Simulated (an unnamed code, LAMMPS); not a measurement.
# Site preference of Ti in place of Al in glassy 60P2O5-35Al2O3-5NiO (mol %) (121 atoms): runs compared

Aim: make Ti in place of Al at several sites of glassy 60P2O5-35Al2O3-5NiO (mol %) (121 atoms), relax each, and compare their energies.

Computed with the unnamed code: Kohn-Sham DFT, LDA, PAW (set soft_2), plane waves.

In doubt: warnings of the run leave room for a lower electronic state (in some of the runs), so energies may not be the lowest and differences between runs may mislead.

## 1. The cell as built

The cell holds 121 atoms: 24 P, 14 Al, 1 Ni and 82 O. Cell: a = 11.687 Å, b = 11.687 Å, c = 11.687 Å, α = 90.0°, β = 90.0°, γ = 90.0°. 121 atoms (24 P, 14 Al, 1 Ni, 82 O) placed at random at 2.57 g/cm³, melted at 4000 K for 10 ps at fixed volume with the Morse and Coulomb pair potential with partial charges (Pedone, Malavasi, Menziani, Cormack and Segre, J. Phys. Chem. B 110, 11780 (2006)). Quenched from 4000 K to 300 K at 10 K/ps and fixed volume, held 10 ps at zero pressure.

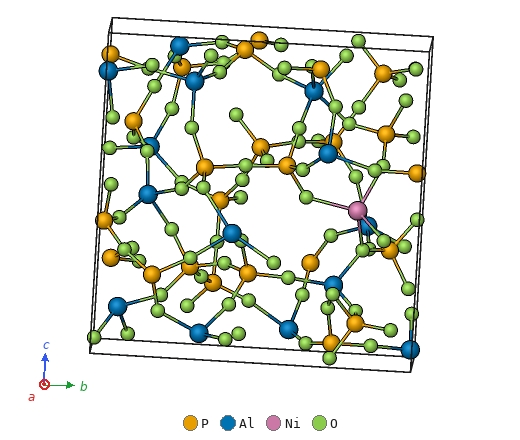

The cell as built. Bonds to atoms that aren't drawn are left out.

Limits known from the start: The quench rate of 10 K/ps far exceeds what a furnace or splat quench reaches, so expect more defects and frozen-in strain than in a real sample. The starting topology of bonds comes from the classical model, and needn't be the one that DFT or experiment would give. Without a Hubbard term or exact exchange, open shells on Ni are likely too delocalised. The Brillouin zone is sampled at Γ only, in a cell whose shortest periodic width is 12 Å.

## 2. The reference run

The reference is a single point at the end of the relaxation.

Every defect cell starts from the geometry of this run and is relaxed in the fixed cell.

Its input, with most atom lines left out:

```yaml
crystal:
  lattice:
    - [11.68705, 0.0, 0.0]
    - [0.0, 11.68705, 0.0]
    - [0.0, 0.0, 11.68705]
  atoms:
    - { symbol: P, position: [0.54445, 0.89258, 0.74387] }
    - { symbol: P, position: [0.26485, 0.3697, 0.20131] }
    - { symbol: P, position: [0.16679, 0.71933, 0.63941] }
    - { symbol: P, position: [0.13537, 0.82961, 0.87599] }
    - { symbol: P, position: [0.69526, 0.4567, 0.25415] }
    - { symbol: P, position: [0.16267, 0.0405, 0.25908] }
    - { symbol: P, position: [0.4228, 0.73215, 0.05379] }
    [... atom lines 8 to 121 left out ...]
magnetization:
  spin_polarized: true
kpoints:
  mp_grid: { grid: [1, 1, 1] }
hamiltonian:
  xc: lda
scf:
  occupations: { method: fermi_dirac, width: 0.05 }
  lower_state_search: "off"
output:
  forces: true
  stress: true
  populations: intrinsic
  dos:
    method: { smearing: { sigma: 0.15 } }
    de: 0.1
    projected: { site_lists: { Al: [Al], Ni: [Ni], O: [O], P: [P] } }
  eigenvalues: true
  write_density: true
  write_potential: true
  volumetric_format: npy
  elf: true
```

| Quantity | Value |
| --- | --- |
| free energy per atom | -628.0414 eV/atom |
| r.m.s. force component | 0.009 eV/Å |
| pressure | -3.135 GPa |
| total moment | -1.988 μB |

Filled and empty levels are parted by 0.498 eV (at Γ alone); a local or semilocal functional tends to put such gaps too low. In a disordered cell it changes from sample to sample, and tail or defect levels can set it.

## 3. The runs

Each row is one run, on 4 threads of Arm Neoverse V2, shared host. The free energy is the program's total, comparable only between runs with the same functional, potentials and atoms.

```
                                 run  atoms                outcome  ionic steps, all passes  free energy (eV)     time  host memory (GiB)
           Single point at the start    121              converged                        -        -75982.660  1.7 min                3.6
                          Relaxation    121              converged                       20        -75993.006   10 min                3.6
Single point at the relaxed geometry    121              converged                        -        -75993.006     73 s                3.7
       Ti on a site of Al, site Al27    121              converged                       11        -77929.525   13 min                3.8
       Ti on a site of Al, site Al32    121              converged                       11        -77930.075   10 min                3.8
       Ti on a site of Al, site Al33    121              converged                       19        -77929.915   16 min                3.8
       Ti on a site of Al, site Al28    121              converged                       44        -77929.742   40 min                3.9
       Ti on a site of Al, site Al35    121  cut at the time limit                        8        -77929.948   17 min                4.5
```

Notices of the run: earlier solves read negative; negative dielectric reading.

The surroundings of site Al32, the cheapest one, after relaxation, nearest first, numbered as they follow in the input and with coordinates relative to it.

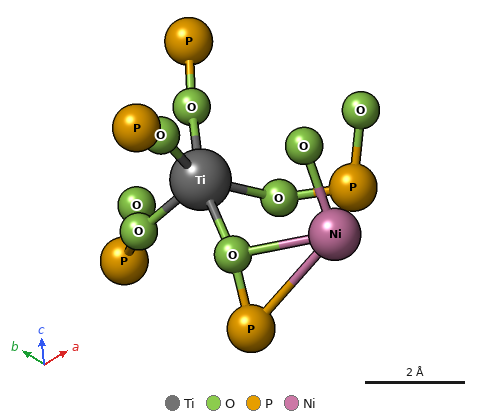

The atoms of the table, within 3.7 Å (arrows a, b, c point along x, y, z); some may hide others.

```
atom      x      y      z  distance (Å)  bonds  moment (μB)
Ti32  -0.01  -0.15   0.01          0.15      5         0.28
 O84   1.09   1.34   0.49          1.80      2         0.00
 O57  -0.95   0.83  -1.29          1.80      2         0.00
O118  -0.94  -0.16   1.63          1.89      2        -0.01
 O91   1.52  -0.72  -1.00          1.96      2         0.00
 O79  -0.78  -1.95  -0.56          2.17      2        -0.03
 P22  -0.75   1.64  -2.55          3.13      4         0.00
 P13   2.70  -1.66  -0.89          3.29      4         0.00
 P11   2.00   2.39   1.12          3.31      4         0.00
 O67   0.69  -2.74   1.79          3.35      2        -0.02
 P15  -1.97  -0.69   2.64          3.37      4         0.00
 O73   0.43   2.59  -2.27          3.47      2         0.00
 P10  -1.17  -2.82  -1.78          3.53      4         0.00
O117   3.39  -1.26   0.48          3.65      2         0.00
Ni39   0.57  -3.62   0.07          3.67      3        -1.16
```

The column of bonds counts only the pairs O-P within 2.08 Å, O-Al within 2.38 Å, O-Ni within 2.22 Å, O-Ti within 2.64 Å; other neighbours, such as metal atoms beside each other in a compound, aren't counted, and periodic images can show an atom twice.

## 4. The sites compared

All these cells hold the same atoms, so their energies can be compared with no chemical potential.

```
  site  neighbours  mean distance (Å)  atoms within 6 Å  energy over the best site (eV)  before relaxation (eV)  gain on relaxing (eV)  moment (μB)
  Al32          O5               1.87                64                            0.00                    0.00                   0.83         -1.0
Al35 *          O5               1.83                72                            0.13                    0.23                   0.92            -
  Al33          O4               1.77                71                            0.16                    0.26                   0.92         -1.0
  Al28          O4               1.75                69                            0.33                    0.67                   1.16         -1.0
  Al27          O4               1.74                71                            0.55                    0.83                   1.11         -1.4
```

* The relaxation didn't finish, so this cell's energy would fall further, and differences against it can move either way. Neighbours are those of the relaxed host within 2.49 Å (O-Al); other pairs aren't counted.

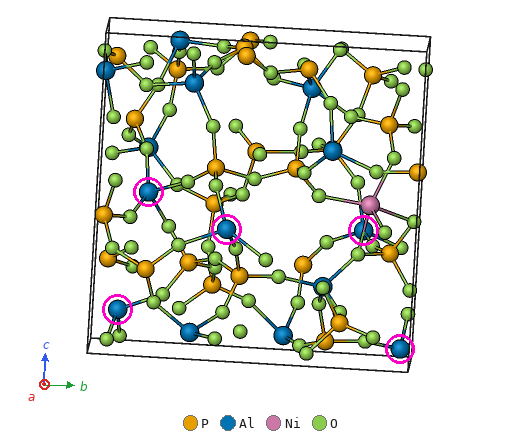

The relaxed cell with the tried sites ringed. Bonds to atoms that aren't drawn are left out. Some periodic images of atoms are drawn too.

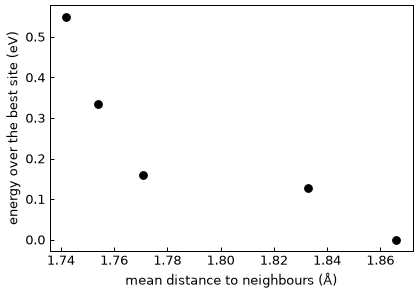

Site energy against the site's surroundings.

## 5. What came out

The cheapest site is Al32 (5 neighbours, O5); the dearest, Al27 (4 neighbours, O4), costs 0.55 eV more. By coordination the energies over the best site are 0.16 to 0.55 eV with 4 neighbours and 0.00 to 0.13 eV with 5 neighbours. Al35 hadn't finished relaxing and could end below the best site. Relaxation gains 0.83 to 1.2 eV and leaves the best site the same.

Caveats: Defects are neutral and interact with their images. In a disordered cell the relaxation can also rearrange atoms far from the site. In the spin-polarised runs the search for a state of lower energy was switched off. Only 5 of the 14 Al sites were tried; unless symmetry makes the others alike to these, a cheaper one may exist. The run was spin polarised, started with a moment on one atom, ending at -2.0 μB in the cell; that starting order needn't be the real material's, and it bears on forces, charges and levels. With open d shells in the cell, the gap can be one between d levels of these ions, not the gap of the host. The pressure of -3.1 GPa says that the cell would shrink at this level of theory.

The DFT runs together took 1.8 h of wall time.

[Logs are printed without paths, hosts, clocks, repeated set-up lines and the standing remarks that a program may print on its own settings, such as how far it seeks lower states.]

[Hosts, paths, dates, database ids (printed as entryN), source tags and the programs' standing remarks are cut or masked in the printed files.]
